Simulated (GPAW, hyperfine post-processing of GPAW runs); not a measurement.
# Reading the 1H spectrum of Mn(OH)2

Calculated values: DFT, revPBE+U, plane-wave PAW, GPAW setups, collinear spin, scalar-relativistic (GPAW), contact and point-dipole shifts scaled to 340 K with Θ = 0 K (a pure Curie law); spin-only moments, above the ordering temperature.

```cif
data_structure
_symmetry_space_group_name_H-M 'P 1'
_symmetry_Int_Tables_number 1
_cell_length_a 3.3752
_cell_length_b 3.3756
_cell_length_c 9.5921
_cell_angle_alpha 90.214
_cell_angle_beta 90.964
_cell_angle_gamma 119.968
_cell_volume 94.65
loop_
_atom_site_label
_atom_site_type_symbol
_atom_site_fract_x
_atom_site_fract_y
_atom_site_fract_z
_atom_site_occupancy
Mn1 Mn 0.98776 0.90559 0.51103 1
Mn2 Mn 0.98766 0.90540 0.01109 1
O3 O 0.64409 0.23346 0.39843 1
O4 O 0.64398 0.23297 0.89836 1
O5 O 0.33104 0.57850 0.12373 1
O6 O 0.33108 0.57887 0.62359 1
H7 H 0.63982 0.24620 0.29707 1
H8 H 0.64000 0.24591 0.79700 1
H9 H 0.33483 0.59783 0.22513 1
H10 H 0.33469 0.59799 0.72495 1
```

1H MAS at 2.35 T (100.1 MHz), 40 kHz, 340 K; contact and dipolar shift alone, no orbital or quadrupolar part; lines under 1.5 % of the strongest are left out. NMR lines, with heights relative to the strongest:

| position (ppm) | intensity |
| --- | --- |
| -1079.0 | 3.3 |
| -679.2 | 15 |
| -279.5 | 66 |
| 120.3 | 100 |
| 520.1 | 57 |
| 919.8 | 29 |
| 1319.6 | 26 |
| 1719.4 | 37 |
| 2119.2 | 22 |
| 2518.9 | 36 |
| 2918.7 | 22 |
| 3318.5 | 12 |
| 3718.2 | 4.4 |

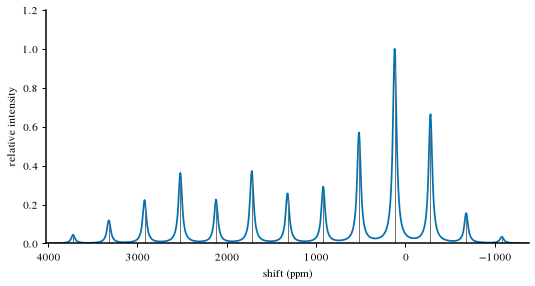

The NMR spectrum, broadened with Lorentzians of width 50 ppm; bars mark the lines.

**Question.** Which lines are isotropic ones rather than spinning sidebands, and which H atoms give them?

Sidebands are spaced by 400 ppm (the spinning rate over the resonance of 100.1 MHz). An isotropic line need not be the tallest: it is the area-weighted centre of its own family of sidebands, and the one that stays put when the rate is changed. Isotropic shifts: 920 ppm for atom 7 and the 3 atoms equivalent to it (3 Mn through links of 116 to 121° (3)), reduced anisotropy 2609 ppm.

Cost of the run (GPAW, SCF, revPBE+U, spin-polarised, MnH2O2, 10 atoms, k-mesh 6×6×2, cutoff 500 eV): 68 s of wall time on 4 MPI ranks of Arm Neoverse V1, shared host.

[Logs are printed without paths, hosts, clocks, repeated set-up lines and the standing remarks that a program may print on its own settings, such as how far it seeks lower states.]

[Hosts, paths, dates, database ids (printed as entryN), source tags and the programs' standing remarks are cut or masked in the printed files.]
